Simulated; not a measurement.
# BN (P6_3mc):H_i (6-fold void), thermodynamic levels from a 128-atom cell, part 2 of 2

Charge states of H_i (6-fold void) in BN (P6_3mc), set against the band edges. Model: a cell of 128 host atoms with 1 H put in.

Place-levels on r2SCAN runs: charge-transition levels and formation energies with image-charge correction and potential alignment at the atomic sites; PAW set soft_1.

So far. Step 3 (place-levels, r2SCAN): Under r2SCAN the gap is 5.72 eV, (+1/0) 3.15, (0/−1) 2.98 eV; the steps are inverted, so the lowest state changes at (+1/−1) 3.07 eV.

## (4) The same at the relaxations' own k-points

The relaxations' own energies give the levels at their sampling, for comparison.

The input, levels.relax_mesh.yaml:

```yaml
host:
  run: host.relax.run
  levels_from: { run: edges.relax.run }
states: [qm1.relax.run, q0_M1.relax.run, qp1.relax.run]
chemical_potentials:
  H:
    energy: -15.945394
    dataset: "<sha256 of the dataset>"
```

Launch:

```console
$ dft place-levels levels.relax_mesh.yaml -- --threads 8 --pin off --max-ram 22609MiB
```

Numbers of over 12 decimals in the logs are rounded to 6 here.

The program printed:

```text
[...]
formation energy of charge +1: +2.140 eV with the Fermi level at the valence edge
formation energy of charge 0: +5.302 eV with the Fermi level at the valence edge
formation energy of charge -1: +8.301 eV with the Fermi level at the valence edge
  edges by r2scan of host.levels_from (edges.relax.run), its mesh sampled to repeats of 29.45 Å (the valence edge +0.516 eV and the conduction edge -0.724 eV from those of the host's own run), gap 5.719 eV; the host is sampled to repeats of 10.17 Å
[... the lines on each state left out ...]
```

The job ended after 0.15 s (8 threads of Arm Neoverse V2, shared host).

Levels between neighbouring charges, in eV above the valence top:

```
                        gap (eV)  (+1/0)  (0/−1)
one point at (¼, ¼, ¼)      5.72    3.16    3.00
  a 2×2×2 shifted mesh      5.72    3.15    2.98
```

Going from one point at (¼, ¼, ¼) to a 2×2×2 shifted mesh moves the levels that carry no band-filling term by up to 0.02 eV and formation energies against the elements by up to 0.02 eV.

## (5) Levels against the band edges, PBEsol

PBEsol on the same structure is run to see how far the result rests on the functional, though not on the errors that semilocal functionals share; the sampling changes too, to one point at (¼, ¼, ¼), so differences hold both changes.

The input, qm1.pbesol/input.yaml:

```yaml
crystal:
  checkpoint: "../qm1.relax.run"
  host: checkpoint
total_charge: -1
basis:
  ecutwfc: 420
  xc_grid: 2
hamiltonian:
  xc: pbesol
  pseudopotentials: { kind: paw, paw: { folder: soft_1 }, xc_functional: pbe }
kpoints:
  mp_grid: { grid: [1, 1, 1], shift: [0.25, 0.25, 0.25] }
scf:
  occupations: { method: fermi_dirac, width: 0.01 }
  max_iter: 80
output:
  forces: true
  eigenvalues: true
  charged_corrections:
    epsilon: [4.59, 4.59, 4.76]
    static_epsilon: [6.67, 6.67, 7.23]
    defect_position: [0.047, 0.047, 0.0]
  eigenstates: { localisation: true }
  populations: true
  band_densities: [{ bands: [v1, v1] }, { bands: [c1, c1] }]
  write_density: true
  write_potential: true
  volumetric_format: npy
  elf: true
checkpoint:
  write: "../qm1.pbesol.run"
  compress: false
  write_wavefunctions: false
  write_every: 100000
```

It took 21 s on 8 threads; peak memory 2 GiB; 2.6 min of CPU time.

The input, levels.pbesol.yaml:

```yaml
host:
  run: host.pbesol.run
  levels_from: { run: edges.pbesol.run }
states: [qm1.pbesol.run, q0_M1.pbesol.run, qp1.pbesol.run]
geometry_from:
  qm1.pbesol.run: qm1.relax.run
  q0_M1.pbesol.run: q0_M1.relax.run
  qp1.pbesol.run: qp1.relax.run
  host.pbesol.run: host.relax.run
chemical_potentials:
  H:
    energy: -15.609228
    dataset: "<sha256 of the dataset>"
```

Launch:

```console
$ dft place-levels levels.pbesol.yaml -- --threads 8 --pin off --max-ram 22609MiB
```

The program printed:

```text
(+1/0) 2.746 eV above the valence edge, 2.203 eV under the conduction edge
(0/-1) 2.829 eV above the valence edge, 2.119 eV under the conduction edge
formation energy of charge +1: +2.111 eV with the Fermi level at the valence edge
formation energy of charge 0: +4.857 eV with the Fermi level at the valence edge
formation energy of charge -1: +7.686 eV with the Fermi level at the valence edge
  edges by pbesol of host.levels_from (edges.pbesol.run), its mesh sampled to repeats of 29.45 Å (the valence edge +0.500 eV and the conduction edge -0.715 eV from those of the host's own run), gap 4.948 eV; the host is sampled to repeats of 10.17 Å
[... the lines on each state left out ...]
```

Elapsed: 0.27 s, on 8 threads.

Under PBEsol the gap is 4.95 eV, (+1/0) 2.75, (0/−1) 2.83 eV.

## (6) Cost and result

Levels between neighbouring charges, in eV above each run's own valence top:

```
                                        gap (eV)  (+1/0)  (0/−1)  CPU time a state at this stage (restarts are quicker than cold starts)
            r2SCAN, 2×2×2 shifted mesh      5.72    3.15    2.98                                                                  23 min
PBEsol on r2SCAN structures, (¼, ¼, ¼)      4.95    2.75    2.83                                                                 3.7 min
```

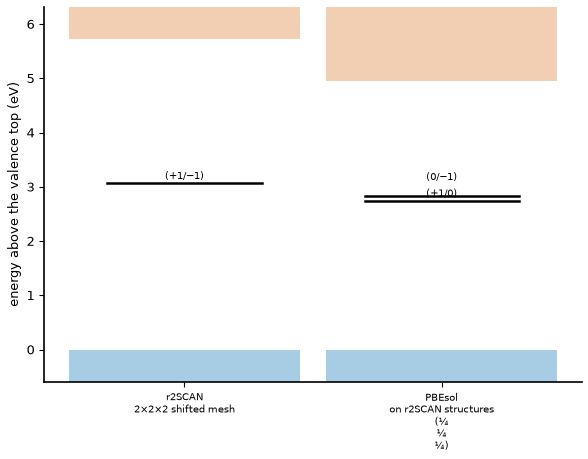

Levels between stable charges at each rung, each against its own band edges (shaded).

## (7) What came out

| Quantity | Value |
| --- | --- |
| gap of the host | 5.72 eV (r2SCAN) |
| level (plus 1/0) | 3.15 eV above the valence top, not a change between lowest states |
| level (0/minus 1) | 2.98 eV above the valence top, not a change between lowest states |
| level (plus 1/minus 1) | 3.07 eV above the valence top |
| lowest of the charges placed, just above the valence top (0.02 eV) | +1 |
| lowest of the charges placed, just below the conduction bottom (0.02 eV) | −1 |
| lowest formation energy at mid-gap of the charges run, B-rich | 5.00 eV |
| lowest formation energy at mid-gap of the charges run, N-rich | 5.00 eV |

In words: Of the charges placed (−1, 0 and +1), the lowest changes at 3.07 eV (+1/−1) above the valence top, in a gap of 5.72 eV. (+1/−1) passes over charge 0, which lies 0.09 eV above the two there; a lower structure or spin state of it, if missed, would change that. Charges above +1 and below −1 were not placed, so these runs say nothing of levels that involve them. States placed: +1 at 0 μB; 0 at 1 μB; −1 at 0 μB. Other spin states or structures, where not listed, weren't placed. At charge +1 the atom put in ends up to 1.1 Å from its starting place, so the name tells the start alone and the levels can join different sites. H is taken at its element; compounds, which aren't counted here, bound the chemical potentials and would shift these formation energies. Going from one point at (¼, ¼, ¼) to a 2×2×2 shifted mesh moves the levels that carry no band-filling term by up to 0.02 eV and formation energies against the elements by up to 0.02 eV. Limits: r2SCAN makes the gap too small and tends to spread out bound carriers; where a gas molecule sets a chemical potential or the host's formation energy, its binding is uncorrected; force components of up to 0.15 eV/Å remain in a run at the final settings.

[Logs are printed without paths, hosts, clocks, repeated set-up lines and the standing remarks that a program may print on its own settings, such as how far it seeks lower states.]

[Hosts, paths, dates, database ids (printed as entryN), source tags and the programs' standing remarks are cut or masked in the printed files.]

[Where a table of states has a column of steps, it counts the stored structures, which are thinned; the runs took as many ionic steps or more.]

[A defect's name tells the site on which it was built; relaxed atoms can leave that site.]

[For some hosts the program warned that the k-mesh of the response run may be too coarse for force constants and the static dielectric constant; such warnings are not shown here.]
